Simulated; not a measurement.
Single-point calculation of ZrGa$_{3}$

ZrGa$_{3}$ (4 atoms in the cell), computed with DFT PBE, scalar-relativistic, plane waves, PAW, no spin polarisation.

The structure derives from an entry of the Crystallography Open Database.

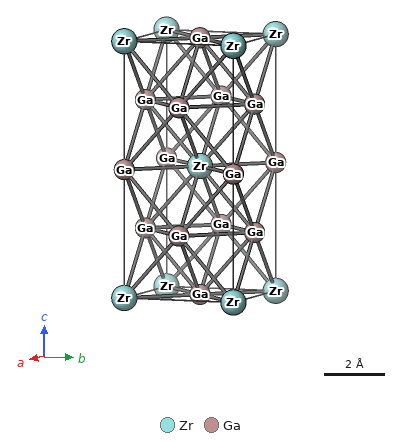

Fig. 1: The structure as given in the input (ball-and-stick view of the cell 2 times as large as that of the calculation, set on its symmetry axes, seen slightly off an axis).

**Summary**

```tsv
quantity	value
outcome	converged
space group (tolerance 0.01 Å)	I4/mmm (139)
electrons treated	51
free energy	−15534.6676 eV
Fermi energy	13.500 eV
gap on the k-point mesh	none (metallic)
pressure	6.81 GPa
largest force (length of the vector)	under 0.001 eV/Å
hardware	2 threads of Arm Neoverse N1, 98 GiB of memory available, shared host
wall time	44 s (CPU time 87 s)
peak memory	0.74 GiB
```

**The input**
```yaml
crystal:
  lattice:
    - [-1.9573451124, 1.9573451124, 4.3192734596]
    - [1.9573451124, -1.9573451124, 4.3192734596]
    - [1.9573451124, 1.9573451124, -4.3192734596]
  atoms:
    - { symbol: Zr, position: [0.0, 0.0, 0.0] }
    - { symbol: Ga, position: [0.5, 0.5, 0.0] }
    - { symbol: Ga, position: [0.75, 0.25, 0.5] }
    - { symbol: Ga, position: [0.25, 0.75, 0.5] }
basis:
  ecutwfc: 420
kpoints:
  mp_grid: { grid: [16, 16, 16] }
hamiltonian:
  xc: pbe
  pseudopotentials: { kind: paw }
scf:
  occupations: { method: gaussian, width: 0.15 }
output:
  forces: true
  stress: true
  eigenvalues: true
  write_density: true
  write_potential: true
  elf: true
  volumetric_format: npy
```

Run as:
```bash
dft run input.yaml --threads 2 --pin off --max-ram 4096MiB --backend cpu --events-out ev --progress --plain --runs-dir out
```

**Log**
```
Engine: dft, aarch64-unknown-linux-gnu
Pseudopotentials: kind: paw
Pseudopotential: Zr, paw, valence charge 12, recommended cutoff 420 eV (normal), Zr.paw
Pseudopotential: Ga, paw, valence charge 13, recommended cutoff 420 eV (normal), Ga.paw
Functional definition: PBE
  parameter kappa = 0.804
  parameter beta = 0.06672455060314922
  exchange = pbe_x(kappa = kappa, mu = beta*pi^2/3)
  correlation = pbe_c(beta = beta)
Crystal: 4 atoms, lattice volume = 66.192 Å³
Basis set: ecut = 420 eV, 1315 PW (Γ), exchange–correlation on 72×72×72 points (8 copies of the dense FFT grid, shifted against one another)
Bands: 31, of which v1, the nominal top of the filled ones, is band 26 counted from 1 (25 counted from 0)
Symmetry: 16 space group operations
Space group: I4/mmm (ITA 139), of the structure as read, at distance tolerance 4.0e-5 Å
k-points: 349 of 4096
Non-local potential: Zr, projectors of the file, l = 0: 3, l = 1: 2, l = 2: 2, l = 3: 2
Non-local potential: Ga, projectors of the file, l = 0: 2, l = 1: 2, l = 2: 3, l = 3: 1
PAW form: soft (Blöchl's): semilocal exchange-correlation on the pseudo side does not see the compensation charge
PAW one-centre angular grid: Zr, 590 points (default); XC on 64 Gauss nodes
PAW one-centre angular grid: Ga, 590 points (default); XC on 64 Gauss nodes
Initial density: superposition of atomic densities (neutral atoms: chi_scale 0, normalization atom), corrected by the library's trained network
Initial wavefunctions: pseudopotential atomic-orbital guess
Functional: x = pbe(κ = 0.804, μ = 0.2195149727645171), c = pbe(β = 0.06672455060314922)
SCF iter   1: F=—  HF=-15534.667870 eV  |F-HF|=—  |Δ(HF+E_count)|=         —  Δρ=2.35e-3  dr2=3.50e-3  ethr=1.77e-3  ⟨swp⟩=5.3  Hψ=44676  notcnv=0
preconditioner: auto → Kerker (q_TF=auto, 2.612 Å⁻¹)  [metal: Δε(μ)=0.003 eV  Ē_g=16.170 eV  σ=0.150 eV  W_gap=0.01  n_scr=14 (ndim 8)  ℏωp=31.9 eV  f_vac=0.000  D(μ)=1.27/eV (n_scr^D=10)]
SCF iter   2: F=—  HF=-15534.667851 eV  |F-HF|=—  |Δ(HF+E_count)|=   1.86e-5  Δρ=1.49e-3  dr2=1.55e-3  ethr=6.85e-6  ⟨swp⟩=1.6  Hψ=15001  notcnv=0
SCF iter   3: F=—  HF=-15534.667659 eV  |F-HF|=—  |Δ(HF+E_count)|=   1.92e-4  Δρ=2.89e-4  dr2=8.15e-5  ethr=3.04e-6  ⟨swp⟩=2.0  Hψ=12630  notcnv=0
SCF iter   4: F=—  HF=-15534.667647 eV  |F-HF|=—  |Δ(HF+E_count)|=   1.18e-5  Δρ=1.72e-4  dr2=1.39e-5  ethr=1.60e-7  ⟨swp⟩=2.0  Hψ=18068  notcnv=0
SCF iter   5: F=—  HF=-15534.667633 eV  |F-HF|=—  |Δ(HF+E_count)|=   1.44e-5  Δρ=4.97e-5  dr2=1.03e-6  ethr=2.72e-8  ⟨swp⟩=2.0  Hψ=17933  notcnv=0
SCF iter   6: F=-15534.667633 eV  HF=-15534.667633 eV  |F-HF|=1.60e-8  |Δ(HF+E_count)|=   2.93e-7  Δρ=1.15e-5  dr2=7.63e-8  ethr=1.96e-10  ⟨swp⟩=9.0  Hψ=78632  notcnv=0
SCF 1 converged in 6 iterations: F = -15534.667633 eV  dr2 = 7.63e-8
  greatest PAW one-centre occupation: 0.996 electrons in one spin orbital (limit 2), on the Zr atom at site 0 (counted from 0), in its partial waves of l = 0
```

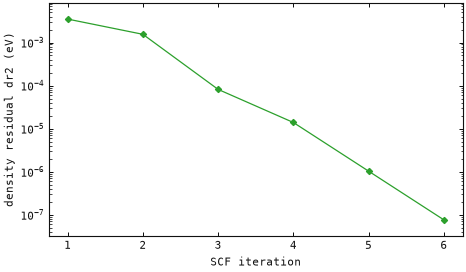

Fig. 2: Convergence of the self-consistent field: density residual dr2 against the SCF iteration. The residual falls at every step.

```
SCF converged after 6 iterations
Free energy (F): -15534.667633 eV
Harris-Foulkes:  -15534.667633 eV  (|F-HF|=1.60e-8)
Internal energy: -15534.653299 eV  (E = F + TS)
E sigma→0 (E₀):  -15534.660466 eV
Entropy (-TS):   -0.014334 eV (-3.584 meV/atom)
Fermi energy:    13.499932 eV
--- Per-component energies (eV) ---
  E_band       = -54.693288
  E_kinetic    = 686.311503
  E_local      = -5532.231573  (includes V_loc(G=0)·N_el)
  E_nonlocal   = 1349.020520
  E_hartree    = 2558.478475
  E_xc         = -373.667599
  E_vxc        = -371.144883  (∫ρ·V_xc dr)
  E_paw        = -8914.545388  (= ΣΔE_a)
  E_vpaw       = -1303.599618  (= ΣTr[D̂ρ^β])
  E_aug_tail   = -0.000335  (compensation charges beyond the density's cutoff)
  E_ewald      = -5308.018901
  E_smearing   = -0.014334  (= −TS)
  E_closure    = -0.000000  (closes the sum)
  Σ components = -15534.667633   (vs F -15534.667633, Δ=0.00e0)
--- Forces (eV/Å), atoms counted from 1 ---
  atom   1  Zr    -0.00000000     0.00000000    -0.00000000
  atom   2  Ga    -0.00000000     0.00000000     0.00000000
  atom   3  Ga    -0.00000000    -0.00000000     0.00000000
  atom   4  Ga     0.00000000     0.00000000     0.00000000
  max |Σ_I F_I| component: 3.94e-30 eV/Å
--- Stress (GPa, compression-positive) ---
        3.741618       0.000000      -0.000000
        0.000000       3.741618      -0.000000
       -0.000000       0.000000      12.932596
  P = ⅓ Tr σ = 6.8053 GPa (68.053 kbar)
--- Band table (eV; the first three rows and the last of 349) ---
  k-point 0: bands = ["-34.9449", "-13.0736", "-13.0736", "-13.0192", "-1.3309", "-1.2377", "-1.2025", "-1.1426", "-1.1426", "-1.1032", "-1.1023", "-1.0761", "-1.0761", "-1.0339", "-0.8867", "-0.8821", "-0.8821", "-0.8555", "-0.7236", "2.5685", "9.5249", "11.0217", "11.7834", "11.8528", "11.8528", "13.1620", "15.2466", "15.5929", "15.5929", "17.6244", "18.3856"]
  k-point 1: bands = ["-34.9445", "-13.0784", "-13.0768", "-13.0187", "-1.3213", "-1.2317", "-1.1975", "-1.1435", "-1.1398", "-1.1066", "-1.1008", "-1.0787", "-1.0631", "-1.0294", "-0.8945", "-0.8885", "-0.8783", "-0.8604", "-0.7354", "2.6550", "9.5882", "10.8043", "11.2405", "11.7150", "12.0985", "13.8999", "14.2642", "15.7432", "16.2182", "17.2407", "18.4874"]
  k-point 2: bands = ["-34.9435", "-13.0914", "-13.0858", "-13.0174", "-1.2978", "-1.2133", "-1.1855", "-1.1464", "-1.1300", "-1.1077", "-1.1045", "-1.0751", "-1.0350", "-1.0201", "-0.9069", "-0.9066", "-0.8815", "-0.8742", "-0.7645", "2.9119", "9.7545", "10.3718", "10.4578", "11.5528", "12.4939", "13.0833", "15.1168", "16.1183", "16.6334", "16.7338", "18.3080"]
  k-point 348: bands = ["-34.9445", "-13.0740", "-13.0740", "-13.0379", "-1.3029", "-1.3011", "-1.2829", "-1.2829", "-1.1859", "-1.1291", "-1.1206", "-1.0513", "-0.9228", "-0.9228", "-0.8984", "-0.8984", "-0.8582", "-0.8224", "-0.7236", "4.3800", "5.1857", "10.6298", "12.3697", "12.3697", "13.5658", "14.8314", "14.8314", "15.3132", "17.3857", "18.3766", "18.4398"]
```

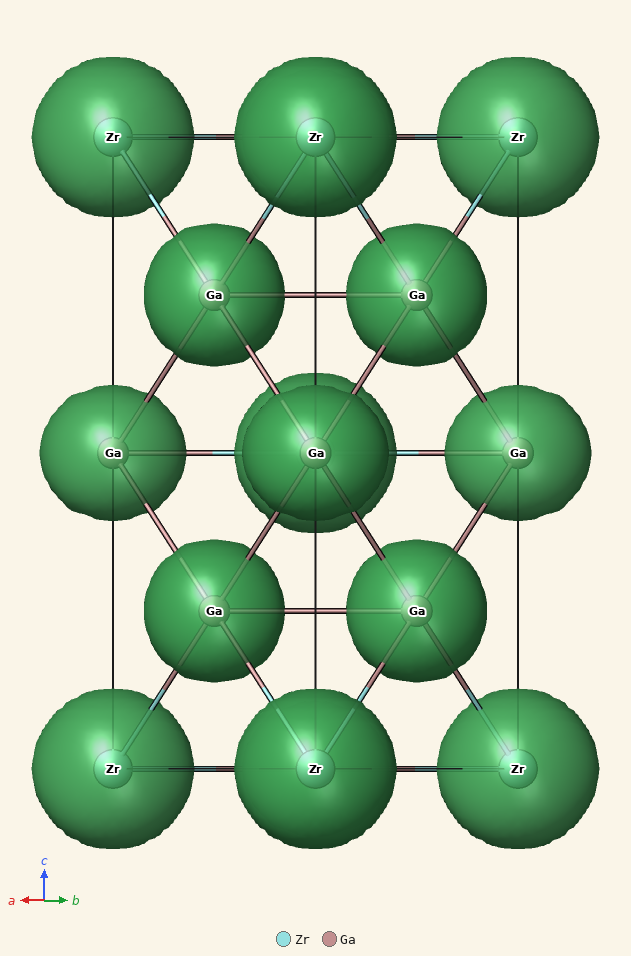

Fig. 3: Isosurface of the valence charge density (pseudo) at 0.4 e/Å³ (green), seen along [110]. Sticks mark near contacts. The outline is the cell set on symmetry axes. At this value the density breaks into separate islands; it holds about 80 % of the electrons treated as valence (semicore included). It is pinched off along the Zr–Ga (2.77 Å), Ga–Ga (2.77 Å), Zr–Ga (2.91 Å) and Ga–Ga (2.91 Å) contacts. On the grid the lowest density along these lines, outside the cores, is 0.27 e/Å³ (Zr–Ga, 2.77 Å), 0.25 e/Å³ (Ga–Ga, 2.77 Å), 0.22 e/Å³ (Zr–Ga, 2.91 Å) and 0.2 e/Å³ (Ga–Ga, 2.91 Å). In a PAW calculation such maps are meaningful between the atoms, not at the nuclei.

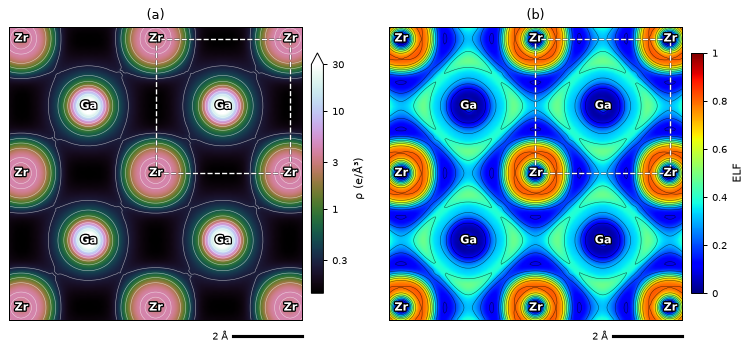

Fig. 4: (a) valence electron density; (b) electron localisation function on the (001) plane of the conventional cell. Atoms in the plane: Zr and Ga. Zr–Ga (2.77 Å): the density is about 0.27 e/Å³ at the midpoint; the ELF is about 0.30 at the midpoint (no localised pair between them). Away from the nuclei the density in this plane falls to 0.14 e/Å³ at its lowest. The strong features right at Zr and Ga lie inside the PAW spheres (semicore, d or f shells) and say nothing about bonding.
